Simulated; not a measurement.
Geometry relaxation, with input and output: K₄YSn (part 1 of 2)

System: K₄YSn (P-6m2, 6 atoms in the cell).
Method: DFT PBE, scalar-relativistic, plane waves, PAW, no spin polarisation.

The structure was made by a generator, so it may or may not be a known phase. Figures and captions count atoms from 1; the log counts them from 0 in places.

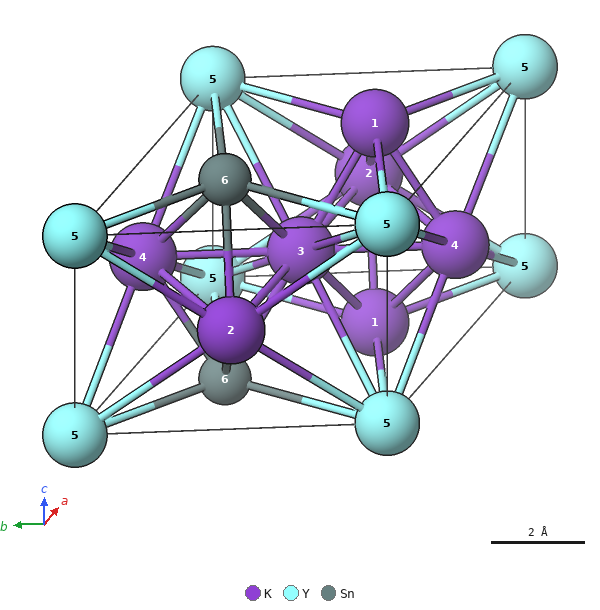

**Figure 1.** The input geometry (ball-and-stick view of the cell of the calculation, seen at an oblique angle; atoms are numbered from 1 in the order of the input).

## Key numbers

- outcome: converged
- space group (tolerance 0.01 Å): P-6m2 (187)
- electrons treated: 61
- free energy: −16021.7821 eV
- Fermi energy: 4.641 eV
- gap on the k-point mesh: none (metallic)
- pressure: −0.02 GPa
- final volume: 268.88 Å³
- largest force (length of the vector) at the end: 0.017 eV/Å
- final cell: a = 6.922 Å, b = 6.922 Å, c = 6.479 Å, α = 90.00°, β = 90.00°, γ = 120.00°
- hardware: 1 thread of Arm Neoverse V2, 24 GiB of memory available, shared host
- wall time: 61 s
- peak memory: 0.46 GiB

## Input file
```yaml
crystal:
  lattice:
    - [6.78802772, 0.0, 0.0]
    - [-3.39401386, 5.87860445, 0.0]
    - [0.0, 0.0, 5.20864362]
  atoms:
    - { symbol: K, position: [0.66666667, 0.33333333, 0.0] }
    - { symbol: K, position: [0.99630702, 0.49815351, 0.5] }
    - { symbol: K, position: [0.50184649, 0.49815351, 0.5] }
    - { symbol: K, position: [0.50184649, 0.00369298, 0.5] }
    - { symbol: "Y", position: [0.0, 0.0, 0.0] }
    - { symbol: Sn, position: [0.33333333, 0.66666667, 0.0] }
basis:
  ecutwfc: 420
kpoints:
  mp_grid: { grid: [3, 3, 4] }
hamiltonian:
  xc: pbe
scf:
  occupations: { method: gaussian, width: 0.1 }
  lower_state_search: "off"
output:
  forces: true
  stress: true
  eigenvalues: true
relax:
  adjacent_minimum: "off"
  f_tol: 0.04
  max_steps: 70
  cell: { stress_tol: 0.4 }
```

Run as:
```bash
dft run input.yaml --threads 1 --pin off --max-ram 2560MiB --backend cpu --events-out ev --progress --plain --runs-dir out
```

## Output
```
Engine: dft, aarch64-unknown-linux-gnu
Pseudopotentials: kind: paw
Pseudopotential: K, paw, valence charge 9, recommended cutoff 420 eV (normal), K.paw
Pseudopotential: Y, paw, valence charge 11, recommended cutoff 420 eV (normal), Y.paw
Pseudopotential: Sn, paw, valence charge 14, recommended cutoff 420 eV (normal), Sn.paw
Functional definition: PBE
  parameter kappa = 0.804
  parameter beta = 0.06672455060314922
  exchange = pbe_x(kappa = kappa, mu = beta*pi^2/3)
  correlation = pbe_c(beta = beta)
Crystal: 6 atoms, lattice volume = 207.846 Å³
Basis set: ecut = 420 eV, 4121 PW (Γ), exchange–correlation on 96×96×72 points (8 copies of the dense FFT grid, shifted against one another)
Bands: 37, of which v1, the nominal top of the filled ones, is band 31 counted from 1 (30 counted from 0)
Symmetry: 12 space group operations
Space group: P-6m2 (ITA 187), of the structure as read, at distance tolerance 5.9e-5 Å
k-points: 9 of 36 (time reversal used)
Non-local potential: K, projectors of the file, l = 0: 3, l = 1: 2, l = 2: 2
Non-local potential: Y, projectors of the file, l = 0: 3, l = 1: 2, l = 2: 2, l = 3: 1
Non-local potential: Sn, projectors of the file, l = 0: 2, l = 1: 2, l = 2: 2, l = 3: 2
PAW form: soft (Blöchl's): semilocal exchange-correlation on the pseudo side does not see the compensation charge
PAW one-centre angular grid: K, 110 points (default); XC on 64 Gauss nodes
PAW one-centre angular grid: Y, 590 points (default); XC on 64 Gauss nodes
PAW one-centre angular grid: Sn, 590 points (default); XC on 64 Gauss nodes
Initial density: superposition of atomic densities (neutral atoms: chi_scale 0, normalization atom), corrected by the library's trained network
Initial wavefunctions: pseudopotential atomic-orbital guess
Functional: x = pbe(κ = 0.804, μ = 0.2195149727645171), c = pbe(β = 0.06672455060314922)
SCF iter   1: F=—  HF=-16020.373978 eV  |F-HF|=—  |Δ(HF+E_count)|=         —  Δρ=2.57e-3  dr2=2.09e-2  ethr=1.77e-3  ⟨swp⟩=8.6  Hψ=1438  notcnv=0
preconditioner: auto → Kerker (q_TF=auto, 2.224 Å⁻¹)  [metal: Δε(μ)=0.060 eV  Ē_g=3.052 eV  σ=0.100 eV  W_gap=0.32  n_scr=44 (ndim 8)  ℏωp=8.5 eV  f_vac=0.000  D(μ)=9.24/eV (n_scr^D=82)]
SCF iter   2: F=—  HF=-16020.380226 eV  |F-HF|=—  |Δ(HF+E_count)|=   6.25e-3  Δρ=1.64e-3  dr2=1.05e-2  ethr=3.42e-5  ⟨swp⟩=2.0  Hψ=440  notcnv=0
SCF iter   3: F=—  HF=-16020.379950 eV  |F-HF|=—  |Δ(HF+E_count)|=   2.76e-4  Δρ=7.58e-4  dr2=2.95e-3  ethr=1.72e-5  ⟨swp⟩=2.0  Hψ=360  notcnv=0
SCF iter   4: F=—  HF=-16020.379870 eV  |F-HF|=—  |Δ(HF+E_count)|=   8.04e-5  Δρ=2.33e-4  dr2=3.84e-4  ethr=4.84e-6  ⟨swp⟩=2.0  Hψ=372  notcnv=0
SCF iter   5: F=—  HF=-16020.379838 eV  |F-HF|=—  |Δ(HF+E_count)|=   3.21e-5  Δρ=1.31e-4  dr2=1.60e-4  ethr=6.30e-7  ⟨swp⟩=1.3  Hψ=332  notcnv=0
SCF iter   6: F=—  HF=-16020.379818 eV  |F-HF|=—  |Δ(HF+E_count)|=   2.00e-5  Δρ=6.39e-5  dr2=3.99e-5  ethr=2.62e-7  ⟨swp⟩=1.9  Hψ=343  notcnv=0
SCF iter   7: F=—  HF=-16020.379739 eV  |F-HF|=—  |Δ(HF+E_count)|=   7.90e-5  Δρ=2.77e-5  dr2=9.67e-6  ethr=6.54e-8  ⟨swp⟩=2.0  Hψ=378  notcnv=0
SCF iter   8: F=—  HF=-16020.379737 eV  |F-HF|=—  |Δ(HF+E_count)|=   1.31e-6  Δρ=1.27e-5  dr2=2.14e-6  ethr=1.59e-8  ⟨swp⟩=1.6  Hψ=340  notcnv=0
SCF iter   9: F=—  HF=-16020.379737 eV  |F-HF|=—  |Δ(HF+E_count)|=   3.34e-7  Δρ=4.08e-6  dr2=1.88e-7  ethr=3.51e-9  ⟨swp⟩=2.0  Hψ=370  notcnv=0
SCF iter  10: F=-16020.379737 eV  HF=-16020.379737 eV  |F-HF|=5.20e-10  |Δ(HF+E_count)|=   2.89e-8  Δρ=7.70e-7  dr2=2.16e-9  ethr=1.64e-10  ⟨swp⟩=7.8  Hψ=1187  notcnv=0
SCF 1 converged in 10 iterations: F = -16020.379737 eV  dr2 = 2.16e-9
  greatest PAW one-centre occupation: 0.994 electrons in one spin orbital (limit 2), on the Y atom at site 4 (counted from 0), in its partial waves of l = 0
relax step   1: F+E_penalty+E_count = -16020.37973708 eV  Δ(F+E_penalty+E_count) = +0.000e0 eV  max|allowed force component| = 4.667e-1 eV/Å  Δτ_max = 0.0000 Å  P = +4.929 GPa  Ω = 207.846 Å³  (10 SCF iters, dr2 threshold 1.00e-7 eV, accepted)
Crystal: 6 atoms, lattice volume = 222.705 Å³
Basis set: ecut = 420 eV, 4387 PW (Γ), exchange–correlation on 96×96×72 points (8 copies of the dense FFT grid, shifted against one another)
Initial density: handed on by an earlier stage of this run
Initial wavefunctions: those handed on with the density
iter 1 solved again at ethr=4.33e-5 eV; its pass at ethr=3.10e-3 eV (dr2=2.64e-2 eV) is discarded
SCF iter   1: F=—  HF=-16020.998452 eV  |F-HF|=—  |Δ(HF+E_count)|=         —  Δρ=2.77e-3  dr2=2.99e-2  ethr=4.33e-5  ⟨swp⟩=2.2  Hψ=1929  notcnv=0
preconditioner: auto → Kerker (q_TF=auto, 2.199 Å⁻¹)  [metal: Δε(μ)=0.060 eV  Ē_g=3.003 eV  σ=0.100 eV  W_gap=0.32  n_scr=44 (ndim 8)  ℏωp=8.3 eV  f_vac=0.000  D(μ)=9.06/eV (n_scr^D=70)]
SCF iter   2: F=—  HF=-16020.992802 eV  |F-HF|=—  |Δ(HF+E_count)|=   5.65e-3  Δρ=1.32e-3  dr2=5.93e-3  ethr=4.33e-5  ⟨swp⟩=2.0  Hψ=450  notcnv=0
SCF iter   3: F=—  HF=-16020.991950 eV  |F-HF|=—  |Δ(HF+E_count)|=   8.52e-4  Δρ=4.41e-4  dr2=7.62e-4  ethr=9.73e-6  ⟨swp⟩=2.0  Hψ=460  notcnv=0
SCF iter   4: F=—  HF=-16020.991974 eV  |F-HF|=—  |Δ(HF+E_count)|=   2.36e-5  Δρ=1.76e-4  dr2=1.86e-4  ethr=1.25e-6  ⟨swp⟩=2.0  Hψ=537  notcnv=0
SCF iter   5: F=—  HF=-16020.991813 eV  |F-HF|=—  |Δ(HF+E_count)|=   1.61e-4  Δρ=5.26e-5  dr2=2.13e-5  ethr=3.04e-7  ⟨swp⟩=2.0  Hψ=535  notcnv=0
SCF iter   6: F=—  HF=-16020.991809 eV  |F-HF|=—  |Δ(HF+E_count)|=   3.46e-6  Δρ=1.79e-5  dr2=1.07e-6  ethr=3.49e-8  ⟨swp⟩=2.7  Hψ=529  notcnv=0
SCF iter   7: F=-16020.991809 eV  HF=-16020.991809 eV  |F-HF|=3.32e-9  |Δ(HF+E_count)|=   5.47e-8  Δρ=4.33e-6  dr2=7.86e-8  ethr=9.84e-10  ⟨swp⟩=7.0  Hψ=1350  notcnv=0
SCF 2 converged in 7 iterations: F = -16020.991809 eV  dr2 = 7.86e-8
relax step   2: F+E_penalty+E_count = -16020.99180925 eV  Δ(F+E_penalty+E_count) = -6.121e-1 eV  max|allowed force component| = 3.239e-1 eV/Å  Δτ_max = 0.0434 Å  P = +3.234 GPa  Ω = 222.705 Å³  energy of the carried Pulay correction = -5.018e-4 eV  (7 SCF iters, dr2 threshold 6.00e-7 eV, accepted)
Crystal: 6 atoms, lattice volume = 237.870 Å³
Basis set: ecut = 420 eV, 4585 PW (Γ), exchange–correlation on 96×96×72 points (8 copies of the dense FFT grid, shifted against one another)
iter 1 solved again at ethr=4.41e-5 eV; its pass at ethr=3.10e-3 eV (dr2=2.69e-2 eV) is discarded
SCF iter   1: F=—  HF=-16021.409243 eV  |F-HF|=—  |Δ(HF+E_count)|=         —  Δρ=2.69e-3  dr2=3.10e-2  ethr=4.41e-5  ⟨swp⟩=2.2  Hψ=1951  notcnv=0
preconditioner: auto → Kerker (q_TF=auto, 2.175 Å⁻¹)  [metal: Δε(μ)=0.038 eV  Ē_g=2.935 eV  σ=0.100 eV  W_gap=0.21  n_scr=44 (ndim 8)  ℏωp=8.0 eV  f_vac=0.000  D(μ)=9.22/eV (n_scr^D=70)]
SCF iter   2: F=—  HF=-16021.403197 eV  |F-HF|=—  |Δ(HF+E_count)|=   6.05e-3  Δρ=1.25e-3  dr2=6.32e-3  ethr=4.41e-5  ⟨swp⟩=2.0  Hψ=449  notcnv=0
SCF iter   3: F=—  HF=-16021.402178 eV  |F-HF|=—  |Δ(HF+E_count)|=   1.02e-3  Δρ=4.04e-4  dr2=7.11e-4  ethr=1.04e-5  ⟨swp⟩=2.0  Hψ=467  notcnv=0
SCF iter   4: F=—  HF=-16021.402214 eV  |F-HF|=—  |Δ(HF+E_count)|=   3.62e-5  Δρ=1.64e-4  dr2=1.85e-4  ethr=1.17e-6  ⟨swp⟩=2.0  Hψ=535  notcnv=0
SCF iter   5: F=—  HF=-16021.402266 eV  |F-HF|=—  |Δ(HF+E_count)|=   5.20e-5  Δρ=5.24e-5  dr2=2.53e-5  ethr=3.03e-7  ⟨swp⟩=2.0  Hψ=536  notcnv=0
SCF iter   6: F=—  HF=-16021.402262 eV  |F-HF|=—  |Δ(HF+E_count)|=   4.00e-6  Δρ=1.78e-5  dr2=1.02e-6  ethr=4.14e-8  ⟨swp⟩=2.9  Hψ=531  notcnv=0
SCF iter   7: F=-16021.402262 eV  HF=-16021.402262 eV  |F-HF|=5.89e-9  |Δ(HF+E_count)|=   9.31e-8  Δρ=4.30e-6  dr2=9.30e-8  ethr=9.84e-10  ⟨swp⟩=7.1  Hψ=1334  notcnv=0
SCF 3 converged in 7 iterations: F = -16021.402262 eV  dr2 = 9.30e-8
relax step   3: F+E_penalty+E_count = -16021.40226243 eV  Δ(F+E_penalty+E_count) = -4.105e-1 eV  max|allowed force component| = 1.101e-1 eV/Å  Δτ_max = 0.0536 Å  P = +1.938 GPa  Ω = 237.870 Å³  energy of the carried Pulay correction = -9.797e-4 eV  (7 SCF iters, dr2 threshold 6.00e-7 eV, accepted)
Crystal: 6 atoms, lattice volume = 252.049 Å³
Basis set: ecut = 420 eV, 4945 PW (Γ), exchange–correlation on 96×96×72 points (8 copies of the dense FFT grid, shifted against one another)
iter 1 solved again at ethr=1.19e-5 eV; its pass at ethr=3.10e-3 eV (dr2=7.27e-3 eV) is discarded
SCF iter   1: F=—  HF=-16021.627832 eV  |F-HF|=—  |Δ(HF+E_count)|=         —  Δρ=1.51e-3  dr2=8.55e-3  ethr=1.19e-5  ⟨swp⟩=2.6  Hψ=1943  notcnv=0
preconditioner: auto → Kerker (q_TF=auto, 2.154 Å⁻¹)  [metal: Δε(μ)=0.021 eV  Ē_g=2.778 eV  σ=0.100 eV  W_gap=0.12  n_scr=46 (ndim 8)  ℏωp=7.8 eV  f_vac=0.000  D(μ)=9.42/eV (n_scr^D=70)]
SCF iter   2: F=—  HF=-16021.626493 eV  |F-HF|=—  |Δ(HF+E_count)|=   1.34e-3  Δρ=8.42e-4  dr2=3.00e-3  ethr=1.19e-5  ⟨swp⟩=2.7  Hψ=525  notcnv=0
SCF iter   3: F=—  HF=-16021.626282 eV  |F-HF|=—  |Δ(HF+E_count)|=   2.10e-4  Δρ=2.65e-4  dr2=6.09e-4  ethr=4.92e-6  ⟨swp⟩=2.9  Hψ=518  notcnv=0
SCF iter   4: F=—  HF=-16021.626239 eV  |F-HF|=—  |Δ(HF+E_count)|=   4.33e-5  Δρ=9.37e-5  dr2=7.54e-5  ethr=9.98e-7  ⟨swp⟩=2.0  Hψ=515  notcnv=0
SCF iter   5: F=—  HF=-16021.626770 eV  |F-HF|=—  |Δ(HF+E_count)|=   5.31e-4  Δρ=3.98e-5  dr2=1.04e-5  ethr=1.24e-7  ⟨swp⟩=2.0  Hψ=536  notcnv=0
SCF iter   6: F=—  HF=-16021.626768 eV  |F-HF|=—  |Δ(HF+E_count)|=   1.63e-6  Δρ=1.42e-5  dr2=1.22e-6  ethr=1.71e-8  ⟨swp⟩=3.0  Hψ=558  notcnv=0
SCF iter   7: F=-16021.626768 eV  HF=-16021.626768 eV  |F-HF|=7.14e-8  |Δ(HF+E_count)|=   5.02e-8  Δρ=5.51e-6  dr2=1.89e-7  ethr=9.84e-10  ⟨swp⟩=7.0  Hψ=1512  notcnv=0
SCF 4 converged in 7 iterations: F = -16021.626768 eV  dr2 = 1.89e-7
relax step   4: F+E_penalty+E_count = -16021.62676777 eV  Δ(F+E_penalty+E_count) = -2.245e-1 eV  max|allowed force component| = 5.775e-2 eV/Å  Δτ_max = 0.0174 Å  P = +0.923 GPa  Ω = 252.049 Å³  energy of the carried Pulay correction = -1.398e-3 eV  (7 SCF iters, dr2 threshold 6.00e-7 eV, accepted)
Crystal: 6 atoms, lattice volume = 263.540 Å³
Basis set: ecut = 420 eV, 5163 PW (Γ), exchange–correlation on 96×96×72 points (8 copies of the dense FFT grid, shifted against one another)
iter 1 solved again at ethr=1.14e-5 eV; its pass at ethr=3.10e-3 eV (dr2=6.94e-3 eV) is discarded
SCF iter   1: F=—  HF=-16021.728961 eV  |F-HF|=—  |Δ(HF+E_count)|=         —  Δρ=1.32e-3  dr2=7.84e-3  ethr=1.14e-5  ⟨swp⟩=2.6  Hψ=1918  notcnv=0
preconditioner: auto → Kerker (q_TF=auto, 2.138 Å⁻¹)  [metal: Δε(μ)=0.029 eV  Ē_g=2.739 eV  σ=0.100 eV  W_gap=0.16  n_scr=46 (ndim 8)  ℏωp=7.6 eV  f_vac=0.000  D(μ)=9.62/eV (n_scr^D=70)]
SCF iter   2: F=—  HF=-16021.727862 eV  |F-HF|=—  |Δ(HF+E_count)|=   1.10e-3  Δρ=7.24e-4  dr2=2.45e-3  ethr=1.14e-5  ⟨swp⟩=2.7  Hψ=541  notcnv=0
SCF iter   3: F=—  HF=-16021.727744 eV  |F-HF|=—  |Δ(HF+E_count)|=   1.18e-4  Δρ=2.34e-4  dr2=5.14e-4  ethr=4.01e-6  ⟨swp⟩=2.7  Hψ=489  notcnv=0
SCF iter   4: F=—  HF=-16021.728705 eV  |F-HF|=—  |Δ(HF+E_count)|=   9.62e-4  Δρ=8.14e-5  dr2=7.36e-5  ethr=8.43e-7  ⟨swp⟩=2.0  Hψ=372  notcnv=0
SCF iter   5: F=—  HF=-16021.728694 eV  |F-HF|=—  |Δ(HF+E_count)|=   1.14e-5  Δρ=3.10e-5  dr2=7.43e-6  ethr=1.21e-7  ⟨swp⟩=2.0  Hψ=374  notcnv=0
SCF iter   6: F=—  HF=-16021.728693 eV  |F-HF|=—  |Δ(HF+E_count)|=   9.19e-7  Δρ=1.28e-5  dr2=9.88e-7  ethr=1.22e-8  ⟨swp⟩=2.0  Hψ=537  notcnv=0
SCF iter   7: F=-16021.728693 eV  HF=-16021.728693 eV  |F-HF|=5.24e-8  |Δ(HF+E_count)|=   2.32e-8  Δρ=4.84e-6  dr2=1.06e-7  ethr=9.84e-10  ⟨swp⟩=7.2  Hψ=1323  notcnv=0
SCF 5 converged in 7 iterations: F = -16021.728693 eV  dr2 = 1.06e-7
relax step   5: F+E_penalty+E_count = -16021.72869269 eV  Δ(F+E_penalty+E_count) = -1.019e-1 eV  max|allowed force component| = 1.717e-2 eV/Å  Δτ_max = 0.0161 Å  P = +0.203 GPa  Ω = 263.540 Å³  energy of the carried Pulay correction = -1.719e-3 eV  (7 SCF iters, dr2 threshold 6.00e-7 eV, accepted)
Crystal: 6 atoms, lattice volume = 267.690 Å³
Basis set: ecut = 420 eV, 5295 PW (Γ), exchange–correlation on 96×96×72 points (8 copies of the dense FFT grid, shifted against one another)
iter 1 solved again at ethr=7.57e-6 eV; its pass at ethr=3.10e-3 eV (dr2=4.62e-3 eV) is discarded
SCF iter   1: F=—  HF=-16021.744842 eV  |F-HF|=—  |Δ(HF+E_count)|=         —  Δρ=6.81e-4  dr2=4.70e-3  ethr=7.57e-6  ⟨swp⟩=3.0  Hψ=1860  notcnv=0
preconditioner: auto → Kerker (q_TF=auto, 2.132 Å⁻¹)  [metal: Δε(μ)=0.020 eV  Ē_g=2.727 eV  σ=0.100 eV  W_gap=0.11  n_scr=46 (ndim 8)  ℏωp=7.5 eV  f_vac=0.000  D(μ)=9.61/eV (n_scr^D=70)]
SCF iter   2: F=—  HF=-16021.744409 eV  |F-HF|=—  |Δ(HF+E_count)|=   4.33e-4  Δρ=3.82e-4  dr2=1.24e-3  ethr=7.57e-6  ⟨swp⟩=2.0  Hψ=353  notcnv=0
SCF iter   3: F=—  HF=-16021.744266 eV  |F-HF|=—  |Δ(HF+E_count)|=   1.43e-4  Δρ=1.57e-4  dr2=2.96e-4  ethr=2.03e-6  ⟨swp⟩=1.4  Hψ=341  notcnv=0
SCF iter   4: F=—  HF=-16021.745323 eV  |F-HF|=—  |Δ(HF+E_count)|=   1.06e-3  Δρ=6.83e-5  dr2=3.23e-5  ethr=4.85e-7  ⟨swp⟩=2.0  Hψ=377  notcnv=0
SCF iter   5: F=—  HF=-16021.745316 eV  |F-HF|=—  |Δ(HF+E_count)|=   7.37e-6  Δρ=3.32e-5  dr2=5.36e-6  ethr=5.29e-8  ⟨swp⟩=2.0  Hψ=562  notcnv=0
SCF iter   6: F=—  HF=-16021.745314 eV  |F-HF|=—  |Δ(HF+E_count)|=   1.56e-6  Δρ=1.10e-5  dr2=6.20e-7  ethr=8.79e-9  ⟨swp⟩=2.0  Hψ=536  notcnv=0
SCF iter   7: F=-16021.745314 eV  HF=-16021.745314 eV  |F-HF|=1.13e-8  |Δ(HF+E_count)|=   7.87e-8  Δρ=3.60e-6  dr2=6.71e-8  ethr=9.84e-10  ⟨swp⟩=7.0  Hψ=1286  notcnv=0
SCF 6 converged in 7 iterations: F = -16021.745314 eV  dr2 = 6.71e-8
  greatest PAW one-centre occupation: 0.993 electrons in one spin orbital (limit 2), on the Y atom at site 4 (counted from 0), in its partial waves of l = 0
relax step   6: F+E_penalty+E_count = -16021.74531439 eV  Δ(F+E_penalty+E_count) = -1.662e-2 eV  max|allowed force component| = 1.089e-2 eV/Å  Δτ_max = 0.0086 Å  P = -0.104 GPa  Ω = 267.690 Å³  energy of the carried Pulay correction = -1.831e-3 eV  (7 SCF iters, dr2 threshold 6.00e-7 eV, accepted)
Basis set: ecut = 420 eV, 5295 PW (Γ), exchange–correlation on 96×96×90 points (8 copies of the dense FFT grid, shifted against one another)
Initial wavefunctions: pseudopotential atomic-orbital guess (no wavefunctions were taken with the density)
iter 1 solved again at ethr=5.97e-6 eV; its pass at ethr=3.10e-3 eV (dr2=3.64e-3 eV) is discarded
SCF iter   1: F=—  HF=-16021.772474 eV  |F-HF|=—  |Δ(HF+E_count)|=         —  Δρ=4.26e-4  dr2=1.05e-4  ethr=5.97e-6  ⟨swp⟩=3.0  Hψ=2077  notcnv=0
preconditioner: auto → Kerker (q_TF=auto, 2.132 Å⁻¹)  [metal: Δε(μ)=0.015 eV  Ē_g=2.736 eV  σ=0.100 eV  W_gap=0.09  n_scr=46 (ndim 8)  ℏωp=7.5 eV  f_vac=0.000  D(μ)=9.59/eV (n_scr^D=70)]
SCF iter   2: F=—  HF=-16021.772541 eV  |F-HF|=—  |Δ(HF+E_count)|=   6.66e-5  Δρ=2.17e-4  dr2=2.47e-5  ethr=1.72e-7  ⟨swp⟩=2.0  Hψ=538  notcnv=0
SCF iter   3: F=—  HF=-16021.772568 eV  |F-HF|=—  |Δ(HF+E_count)|=   2.69e-5  Δρ=2.71e-5  dr2=7.56e-7  ethr=4.05e-8  ⟨swp⟩=2.0  Hψ=590  notcnv=0
SCF iter   4: F=—  HF=-16021.772495 eV  |F-HF|=—  |Δ(HF+E_count)|=   7.23e-5  Δρ=3.73e-6  dr2=5.41e-8  ethr=1.24e-9  ⟨swp⟩=2.0  Hψ=500  notcnv=0
SCF iter   5: F=—  HF=-16021.772495 eV  |F-HF|=—  |Δ(HF+E_count)|=   2.38e-9  Δρ=1.38e-6  dr2=1.95e-8  ethr=8.87e-11  ⟨swp⟩=2.0  Hψ=536  notcnv=0
SCF iter   6: F=-16021.772495 eV  HF=-16021.772495 eV  |F-HF|=8.82e-10  |Δ(HF+E_count)|=  6.37e-10  Δρ=5.35e-7  dr2=2.22e-9  ethr=6.30e-12  ⟨swp⟩=3.9  Hψ=1114  notcnv=0
SCF 7 converged in 6 iterations: F = -16021.772495 eV  dr2 = 2.22e-9
relax step   7: F+E_penalty+E_count = -16021.77249529 eV  Δ(F+E_penalty+E_count) = -2.718e-2 eV  max|allowed force component| = 1.158e-2 eV/Å  Δτ_max = 0.0000 Å  P = +0.067 GPa  Ω = 267.690 Å³  stress off target by 4.58e-1 GPa  SCF on the basis re-selected at this cell (its energy is not comparable with the rows above)  (6 SCF iters)
basis re-selected at this cell: Δ(F+E_penalty+E_count) = -2.718e-2 eV, ΔP = +0.171 GPa vs the last step (what re-selecting the basis moved, of the pressure what is left beyond the Pulay correction that the steps carried, after the strain that the cell walked since its last selection, with what the two solves' SCF thresholds leave and, on support functions, any second-order correction that the steps lacked; it is no measure of the basis error at this ecutwfc). The dense FFT grid was sized anew with the basis: this SCF ran on 48×48×45 points, the steps before it on 48×48×36, so part of this shift can come from that change (see relax.cell in the input reference). This SCF's stress stands 4.58e-1 GPa from its target on what of the cell is left free (relax.cell.stress_tol is 4.00e-1 GPa) and its largest allowed force component is 1.16e-2 eV/Å (relax.f_tol is 4.00e-2 eV/Å): not within both, so this SCF does not close the relaxation
```
